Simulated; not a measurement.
# SiSbNH4O: molecular dynamics (part 1 of 2)

SiSbNH4O, SMILES O[SiH]1[NH][SbH]1, computed with RKS revPBE-d3bj/def2-SVP.

The geometry comes from this level: PBE0-D4/def2-TZVP. Figures and captions count atoms from 1; the log counts them from 0 in places.

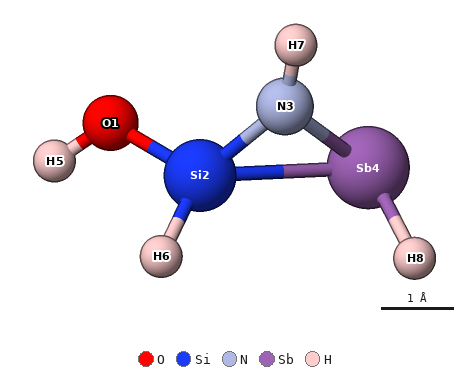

Fig. 1: The structure as given in the input (ball-and-stick view, seen at a tilt; atoms are numbered from 1 in the order of the input). Sticks mark near contacts.

Input file:
```yaml
crystal:
  periodic: [false, false, false]
  atoms:
    - {symbol: O, position_ang: [-0.166698, 1.536274, -1.261066]}
    - {symbol: Si, position_ang: [-0.131374, 0.512985, 0.021486]}
    - {symbol: N, position_ang: [1.005285, -0.700011, 0.020551]}
    - {symbol: Sb, position_ang: [-0.704870, -1.916233, -0.216529]}
    - {symbol: H, position_ang: [-0.640979, 2.361291, -1.141697]}
    - {symbol: H, position_ang: [-0.341292, 1.305308, 1.259995]}
    - {symbol: H, position_ang: [1.961504, -0.906824, -0.204057]}
    - {symbol: H, position_ang: [-0.889575, -2.249890, 1.465518]}
basis:
  gaussian: {orbitals: def2-SVP}
hamiltonian: {xc: {name: revPBE}, dispersion: d3bj}
md: {timestep: 1 fs, n_steps: 30, ensemble: nvt_langevin, temperature: 1500, initial_velocities: maxwell_boltzmann, friction: 0.01, seed: 949}
```

Launched with:
```bash
dft run in.yaml --threads 4 --pin off --events-out ev --progress --plain --max-ram 10444MiB
```

Log:
```
Functional definition: revPBE
  name "revPBE"
  cite "Zhang & Yang, Phys. Rev. Lett. 80, 890 (1998) doi:10.1103/PhysRevLett.80.890"
  cite "Perdew, Burke & Ernzerhof, Phys. Rev. Lett. 77, 3865 (1996) doi:10.1103/PhysRevLett.77.3865"
  parameter kappa = 1.245
  parameter beta = 0.06672455060314922
  exchange = pbe_x(kappa = kappa, mu = beta*pi^2/3)
  correlation = pbe_c(beta = beta)
1059 factors; their error is unknown
mean field evaluation 1: about -17997.2337 eV, gradient 8.3e1 eV
mean field evaluation 2: about -17874.7768 eV, gradient 2.0e2 eV
mean field evaluation 4: about -18008.9067 eV, gradient 2.4e1 eV
mean field evaluation 8: about -18011.1779 eV, gradient 4.9e-1 eV
mean field evaluation 16: about -18011.1289 eV, gradient 1.2e-3 eV
mean field -18011.12893847 eV, -661.8967801072 hartree, gradient 5.1e-5 eV, S^2 0.000000; 0 other end points of the search recorded, 0 dependent functions left out
the calculation of the forces begins
reference -18011.12898261 eV, -661.8967817291 hartree; 28, 28 occupied and 64, 64 virtual orbitals, 1059 factors
md step     0: t =     0.00 fs  T =  1312.5 K  F+E_penalty+E_count = -18011.58543420 eV  E_kin = 1.357230 eV  (28 SCF iters)
these checks for a lower state are left out or cut short: starts, cluster_reference, orbital_swaps, neighbouring_geometries, increment
1059 factors; their error is unknown
mean field -18011.00817085 eV, -661.8923419788 hartree, gradient 2.1e-5 eV, S^2 0.000000; 0 other end points of the search recorded, 0 dependent functions left out
the calculation of the forces begins
reference -18011.00821488 eV, -661.8923435969 hartree; 28, 28 occupied and 64, 64 virtual orbitals, 1059 factors
md step     1: t =     1.00 fs  T =  1175.7 K  F+E_penalty+E_count = -18011.46360248 eV  E_kin = 1.215740 eV  (29 SCF iters, 3 dispersion substeps)
[... from here on the SCF iterations and repeated set-up lines of each step are left out, up to the last step ...]
md step     2: t =     2.00 fs  T =  1115.9 K  F+E_penalty+E_count = -18011.39329398 eV  E_kin = 1.153950 eV  (29 SCF iters, 3 dispersion substeps)
md step     3: t =     3.00 fs  T =  1229.4 K  F+E_penalty+E_count = -18011.48448378 eV  E_kin = 1.271346 eV  (29 SCF iters, 3 dispersion substeps)
md step     4: t =     4.00 fs  T =  1249.8 K  F+E_penalty+E_count = -18011.44680463 eV  E_kin = 1.292346 eV  (30 SCF iters, 3 dispersion substeps)
md step     5: t =     5.00 fs  T =   986.5 K  F+E_penalty+E_count = -18011.25495830 eV  E_kin = 1.020101 eV  (30 SCF iters, 3 dispersion substeps)
md step     6: t =     6.00 fs  T =   815.2 K  F+E_penalty+E_count = -18011.10043051 eV  E_kin = 0.843009 eV  (32 SCF iters, 3 dispersion substeps)
md step     7: t =     7.00 fs  T =   854.1 K  F+E_penalty+E_count = -18011.11341062 eV  E_kin = 0.883188 eV  (29 SCF iters, 3 dispersion substeps)
md step     8: t =     8.00 fs  T =   970.7 K  F+E_penalty+E_count = -18011.24049685 eV  E_kin = 1.003759 eV  (29 SCF iters, 3 dispersion substeps)
md step     9: t =     9.00 fs  T =  1164.1 K  F+E_penalty+E_count = -18011.31000963 eV  E_kin = 1.203755 eV  (30 SCF iters, 3 dispersion substeps)
md step    10: t =    10.00 fs  T =  1139.9 K  F+E_penalty+E_count = -18011.20238034 eV  E_kin = 1.178768 eV  (29 SCF iters, 3 dispersion substeps)
md step    11: t =    11.00 fs  T =   955.7 K  F+E_penalty+E_count = -18011.07642144 eV  E_kin = 0.988316 eV  (29 SCF iters, 3 dispersion substeps)
md step    12: t =    12.00 fs  T =  1029.3 K  F+E_penalty+E_count = -18011.15548373 eV  E_kin = 1.064329 eV  (30 SCF iters, 3 dispersion substeps)
md step    13: t =    13.00 fs  T =  1150.9 K  F+E_penalty+E_count = -18011.20367423 eV  E_kin = 1.190104 eV  (29 SCF iters, 3 dispersion substeps)
md step    14: t =    14.00 fs  T =  1172.0 K  F+E_penalty+E_count = -18011.13347235 eV  E_kin = 1.211936 eV  (30 SCF iters, 3 dispersion substeps)
md step    15: t =    15.00 fs  T =   955.4 K  F+E_penalty+E_count = -18011.05724809 eV  E_kin = 0.987914 eV  (29 SCF iters, 3 dispersion substeps)
md step    16: t =    16.00 fs  T =   987.0 K  F+E_penalty+E_count = -18011.06279155 eV  E_kin = 1.020640 eV  (30 SCF iters, 3 dispersion substeps)
md step    17: t =    17.00 fs  T =  1000.7 K  F+E_penalty+E_count = -18011.10586608 eV  E_kin = 1.034811 eV  (30 SCF iters, 3 dispersion substeps)
md step    18: t =    18.00 fs  T =   949.8 K  F+E_penalty+E_count = -18011.09624122 eV  E_kin = 0.982125 eV  (31 SCF iters, 3 dispersion substeps)
md step    19: t =    19.00 fs  T =   867.7 K  F+E_penalty+E_count = -18010.98297302 eV  E_kin = 0.897316 eV  (30 SCF iters, 3 dispersion substeps)
md step    20: t =    20.00 fs  T =   719.9 K  F+E_penalty+E_count = -18010.85473450 eV  E_kin = 0.744449 eV  (30 SCF iters, 3 dispersion substeps)
md step    21: t =    21.00 fs  T =   810.5 K  F+E_penalty+E_count = -18010.85812913 eV  E_kin = 0.838152 eV  (32 SCF iters, 3 dispersion substeps)
md step    22: t =    22.00 fs  T =   822.4 K  F+E_penalty+E_count = -18010.87435525 eV  E_kin = 0.850403 eV  (32 SCF iters, 3 dispersion substeps)
md step    23: t =    23.00 fs  T =   856.0 K  F+E_penalty+E_count = -18010.80463513 eV  E_kin = 0.885169 eV  (31 SCF iters, 3 dispersion substeps)
md step    24: t =    24.00 fs  T =   914.9 K  F+E_penalty+E_count = -18010.72893092 eV  E_kin = 0.946063 eV  (31 SCF iters, 3 dispersion substeps)
md step    25: t =    25.00 fs  T =   974.3 K  F+E_penalty+E_count = -18010.71202545 eV  E_kin = 1.007477 eV  (31 SCF iters, 3 dispersion substeps)
md step    26: t =    26.00 fs  T =  1043.7 K  F+E_penalty+E_count = -18010.74173495 eV  E_kin = 1.079292 eV  (32 SCF iters, 3 dispersion substeps)
md step    27: t =    27.00 fs  T =  1174.5 K  F+E_penalty+E_count = -18010.74145645 eV  E_kin = 1.214502 eV  (31 SCF iters, 3 dispersion substeps)
md step    28: t =    28.00 fs  T =  1019.6 K  F+E_penalty+E_count = -18010.61912309 eV  E_kin = 1.054343 eV  (30 SCF iters, 3 dispersion substeps)
md step    29: t =    29.00 fs  T =   889.2 K  F+E_penalty+E_count = -18010.45552978 eV  E_kin = 0.919494 eV  (31 SCF iters, 3 dispersion substeps)
these checks for a lower state are left out or cut short: starts, cluster_reference, orbital_swaps, neighbouring_geometries, increment
1059 factors; their error is unknown
mean field -18009.95719089 eV, -661.8537191776 hartree, gradient 1.2e-5 eV, S^2 0.000000; 0 other end points of the search recorded, 0 dependent functions left out
the calculation of the forces begins
reference -18009.95723612 eV, -661.8537208401 hartree; 28, 28 occupied and 64, 64 virtual orbitals, 1059 factors
1059 factors; their error is unknown
mean field evaluation 256: about -18003.2804 eV, gradient 3.9e1 eV
mean field -18009.95719089 eV, -661.8537191776 hartree, gradient 1.2e-5 eV, S^2 0.000000; 1 other end points of the search recorded, 0 dependent functions left out
the calculation of the forces begins
reference -18009.95723612 eV, -661.8537208401 hartree; 28, 28 occupied and 64, 64 virtual orbitals, 1059 factors
md step    30: t =    30.00 fs  T =   930.9 K  F+E_penalty+E_count = -18010.40021519 eV  E_kin = 0.962602 eV  (31 SCF iters, 3 dispersion substeps)
```

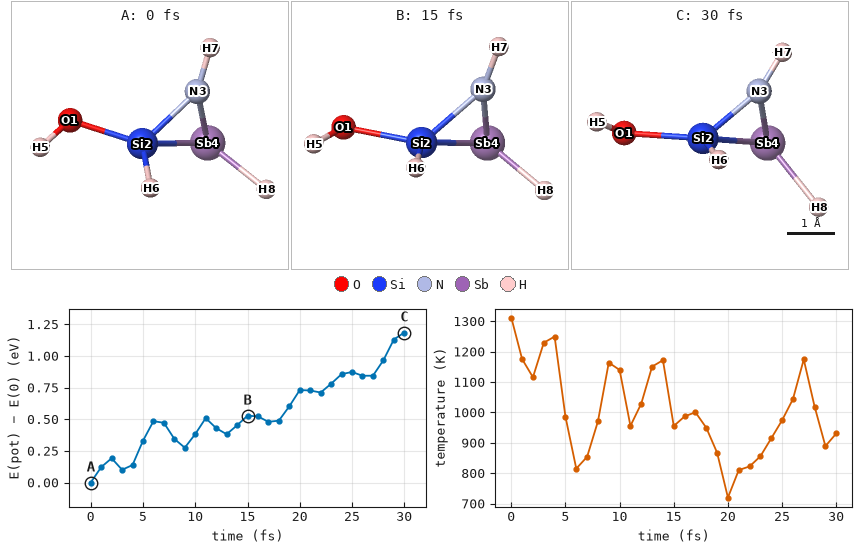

Fig. 2: Frames of the molecular dynamics (ball-and-stick, seen at a tilt) above the curves, on which the letters mark them. The trajectory kept here has 31 frames over 30 fs. The temperature starts at 1312 K, ranges from 720 to 1312 K and averages 932 K over the second half. The potential energy ends 1.185 eV above its first value. After an unweighted best fit of the last frame on the first, the root-mean-square displacement is 0.37 Å, and O1 has moved furthest (0.65 Å).

```
Total energy: -18010.40026043 eV, -661.8700016829 hartree
Atom 0 at    -0.428311     1.358188    -1.511808 Å, force     0.545537    -1.313082     2.590604 eV/Å
Atom 1 at     0.056217     0.716668     0.125304 Å, force    -2.616591    -1.233569    -4.435582 eV/Å
Atom 2 at     1.068940    -0.527643     0.381613 Å, force    -0.589023    -1.903418     0.002927 eV/Å
Atom 3 at    -0.692395    -1.930588    -0.178330 Å, force     0.008219     1.535604     0.849782 eV/Å
Atom 4 at    -0.049212     2.228152    -1.633789 Å, force     0.445101     1.125522    -0.273247 eV/Å
Atom 5 at     0.203096     1.478802     1.266159 Å, force    -0.246122     2.292766     1.771595 eV/Å
Atom 6 at     1.915518    -1.020148     0.394095 Å, force     1.806810    -0.573928     0.005377 eV/Å
Atom 7 at    -1.535344    -2.084569     1.439866 Å, force     0.646071     0.070105    -0.511456 eV/Å
Dipole moment:     0.353553     0.261815     0.009054 e Å
```

Trajectory as extended XYZ (Å, eV, eV/Å), 31 frames, from step=0 to step=30:
```
8
Properties=species:S:1:pos:R:3:forces:R:3 step=0 time_fs=0.0 energy=-18011.58543 temperature=1312.5
O    -0.1667    1.5363   -1.2611    0.3369   0.2355  -1.1527
Si   -0.1314    0.5130    0.0215   -0.5352   0.1999   0.8219
N     1.0053   -0.7000    0.0206    0.6650  -0.1388   0.1666
Sb   -0.7049   -1.9162   -0.2165   -0.6984  -0.8145  -0.5096
H    -0.6410    2.3613   -1.1417   -0.3560   0.5942   0.0814
H    -0.3413    1.3053    1.2600   -0.0667   0.1887   0.3235
H     1.9615   -0.9068   -0.2041    0.7109  -0.1716  -0.1353
H    -0.8896   -2.2499    1.4655   -0.0563  -0.0935   0.4042
8
Properties=species:S:1:pos:R:3:forces:R:3 step=1 time_fs=1.0 energy=-18011.46360 temperature=1175.7
O    -0.1747    1.5339   -1.2738    1.6500  -2.4822  -1.2639
Si   -0.1278    0.5149    0.0265   -0.7274   0.8163   0.6299
N     1.0020   -0.6989    0.0339   -0.7594   0.1605   0.4675
Sb   -0.7044   -1.9166   -0.2176   -0.7584  -0.8297   0.0118
H    -0.6073    2.3343   -1.1694   -1.6182   2.9644   0.4070
H    -0.3311    1.4007    1.2205   -0.0152  -0.1063   0.2344
H     1.9325   -0.9092   -0.1633    2.2352  -0.5140  -0.4228
H    -0.9123   -2.2546    1.5006   -0.0066  -0.0090  -0.0640
8
Properties=species:S:1:pos:R:3:forces:R:3 step=2 time_fs=2.0 energy=-18011.39329 temperature=1115.9
O    -0.1826    1.5324   -1.2882    1.9154  -3.3903  -1.1350
Si   -0.1238    0.5170    0.0314   -0.9230   1.5045   0.4499
N     0.9996   -0.6984    0.0488   -0.9434   0.1855   0.4690
Sb   -0.7044   -1.9162   -0.2182   -0.7949  -0.8326   0.3861
H    -0.5931    2.3365   -1.1932   -1.8160   3.4990   0.4989
H    -0.3203    1.4924    1.1817    0.0386  -0.4350   0.1375
H     1.9291   -0.9120   -0.1270    2.4978  -0.5749  -0.4170
H    -0.9278   -2.2574    1.5292    0.0255   0.0439  -0.3895
8
Properties=species:S:1:pos:R:3:forces:R:3 step=3 time_fs=3.0 energy=-18011.48448 temperature=1229.4
O    -0.1905    1.5298   -1.3031    0.9094  -1.6297  -0.8187
Si   -0.1191    0.5203    0.0357   -1.0728   2.1073   0.3099
N     0.9984   -0.6983    0.0653    0.5035  -0.1727   0.1846
Sb   -0.7053   -1.9159   -0.2183   -0.7775  -0.7896   0.5877
H    -0.5999    2.3727   -1.2106   -0.7369   1.4159   0.3293
H    -0.3082    1.5785    1.1427    0.0841  -0.7533   0.0772
H     1.9587   -0.9179   -0.0899    1.0624  -0.2335  -0.1310
H    -0.9354   -2.2536    1.5444    0.0279   0.0555  -0.5389
8
Properties=species:S:1:pos:R:3:forces:R:3 step=4 time_fs=4.0 energy=-18011.44680 temperature=1249.8
O    -0.1992    1.5257   -1.3180   -0.1652   0.5316  -0.5384
Si   -0.1150    0.5256    0.0405   -1.1033   2.4913   0.1761
N     0.9990   -0.6996    0.0835    2.1715  -0.5225  -0.0671
Sb   -0.7066   -1.9160   -0.2184   -0.7214  -0.7063   0.6974
H    -0.6134    2.4240   -1.2264    0.4007  -1.0044   0.1523
H    -0.2920    1.6534    1.1075    0.1120  -1.0111   0.0602
H     2.0041   -0.9241   -0.0546   -0.7148   0.1748   0.1173
H    -0.9435   -2.2470    1.5506    0.0205   0.0467  -0.5978
8
Properties=species:S:1:pos:R:3:forces:R:3 step=5 time_fs=5.0 energy=-18011.25496 temperature=986.5
O    -0.2084    1.5209   -1.3321   -0.8022   1.9392  -0.3474
Si   -0.1123    0.5318    0.0460   -1.0350   2.6486  -0.0142
N     1.0006   -0.7022    0.1016    3.0913  -0.6201  -0.1691
Sb   -0.7078   -1.9162   -0.2186   -0.6629  -0.6151   0.7784
H    -0.6262    2.4718   -1.2398    1.0877  -2.6242   0.0565
H    -0.2772    1.7143    1.0718    0.1259  -1.1733   0.1158
H     2.0422   -0.9278   -0.0211   -1.8261   0.4082   0.2165
H    -0.9578   -2.2405    1.5538    0.0212   0.0368  -0.6365
8
Properties=species:S:1:pos:R:3:forces:R:3 step=6 time_fs=6.0 energy=-18011.10043 temperature=815.2
O    -0.2175    1.5171   -1.3448   -1.0279   2.5125  -0.2294
Si   -0.1099    0.5388    0.0508   -0.9049   2.5967  -0.2335
N     1.0033   -0.7055    0.1186    3.1460  -0.4492  -0.1518
Sb   -0.7085   -1.9167   -0.2186   -0.5956  -0.5134   0.8222
H    -0.6305    2.5022   -1.2504    1.3488  -3.3588   0.0193
H    -0.2625    1.7611    1.0347    0.1281  -1.2431   0.2289
H     2.0591   -0.9245    0.0172   -2.1149   0.4297   0.1878
H    -0.9725   -2.2336    1.5535    0.0204   0.0256  -0.6435
8
Properties=species:S:1:pos:R:3:forces:R:3 step=7 time_fs=7.0 energy=-18011.11341 temperature=854.1
O    -0.2275    1.5147   -1.3561   -0.9168   2.3181  -0.1579
Si   -0.1072    0.5470    0.0553   -0.7055   2.3699  -0.4513
N     1.0087   -0.7095    0.1359    2.4442  -0.0441  -0.0895
Sb   -0.7088   -1.9176   -0.2182   -0.4916  -0.3803   0.8068
H    -0.6204    2.5038   -1.2644    1.2605  -3.2915   0.0489
H    -0.2442    1.7975    1.0027    0.1224  -1.2610   0.3384
H     2.0553   -0.9133    0.0572   -1.7175   0.2826   0.0942
H    -0.9810   -2.2264    1.5470    0.0044   0.0063  -0.5896
8
Properties=species:S:1:pos:R:3:forces:R:3 step=8 time_fs=8.0 energy=-18011.24050 temperature=970.7
O    -0.2394    1.5128   -1.3658   -0.4955   1.2935  -0.1208
Si   -0.1038    0.5563    0.0605   -0.4543   1.9642  -0.7046
N     1.0173   -0.7141    0.1528    1.0727   0.5204  -0.0272
Sb   -0.7090   -1.9187   -0.2179   -0.3456  -0.2102   0.7508
H    -0.5993    2.4763   -1.2818    0.8539  -2.3638   0.1461
H    -0.2231    1.8210    0.9763    0.1092  -1.1979   0.4618
H     2.0394   -0.8960    0.0947   -0.7188   0.0148  -0.0169
H    -0.9858   -2.2176    1.5362   -0.0215  -0.0210  -0.4893
8
Properties=species:S:1:pos:R:3:forces:R:3 step=9 time_fs=9.0 energy=-18011.31001 temperature=1164.1
O    -0.2518    1.5108   -1.3754    0.2483  -0.7713  -0.1236
Si   -0.0993    0.5671    0.0660   -0.1879   1.3774  -1.0352
N     1.0277   -0.7184    0.1705   -0.7137   1.1083   0.0051
Sb   -0.7091   -1.9199   -0.2173   -0.1722  -0.0093   0.6598
H    -0.5708    2.4322   -1.3029    0.1198  -0.3685   0.3110
H    -0.1970    1.8277    0.9534    0.0818  -0.9899   0.6430
H     2.0212   -0.8760    0.1305    0.6734  -0.2921  -0.1088
H    -0.9926   -2.2056    1.5225   -0.0497  -0.0546  -0.3514
```

The run behind this (8 atoms in its input) took 67 s of wall time on 4 threads (processor not recorded). The program was a development build.
